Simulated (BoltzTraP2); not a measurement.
# AgI: S against the chemical potential

AgI in the tetragonal space group I4̄m2, with a = 4.491 Å and c = 6.343 Å. Bands from the unnamed code with LDA, interpolated and summed by BoltzTraP2 with a constant relaxation time.

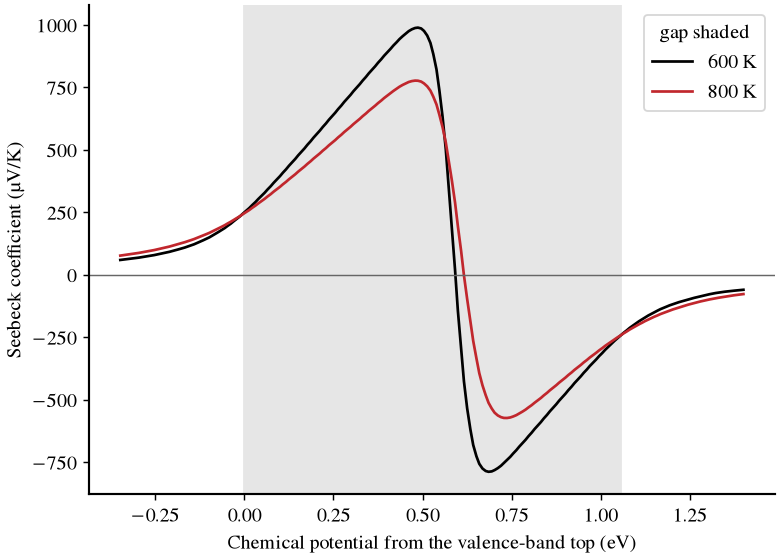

At 600 K S reaches 989 µV/K on the hole side of the gap and −789 µV/K on the electron side. It passes through zero at 0.59 eV, where the parts of holes and electrons cancel. The rule of Goldsmid and Sharp, E_g ≈ 2e|S|T at the largest |S|, gives 1.19 eV; the gap of these bands is 1.06 eV. The rule is rough where one side conducts better than the other, as here. LDA tends to make gaps too small, and the peaks with them. The bands have no spin–orbit coupling, which in a crystal with I shifts and splits the band edges somewhat. The structure is taken as given: this run doesn't tell whether it is the form that the compound takes at room conditions.

Unless a measurement is named, the values are calculated.

Measured cost of this study's runs, whether or not they are used above (LDA, AgI, 2 atoms), all on 2 threads of Arm Neoverse V2, shared host:

| program | run | k-mesh | cutoff | dense mesh | wall time |
| --- | --- | --- | --- | --- | --- |
| unnamed code | cell relaxation | 8×8×8 | 420 eV | – | 8.4 s |
| unnamed code | SCF, dense-mesh levels and bands, from a saved state | 8×8×8 | 420 eV | 16×16×16 | 25 s |
| BoltzTraP2 | BoltzTraP2 interpolation and integration | – | – | 16×16×16 | 4.2 s |
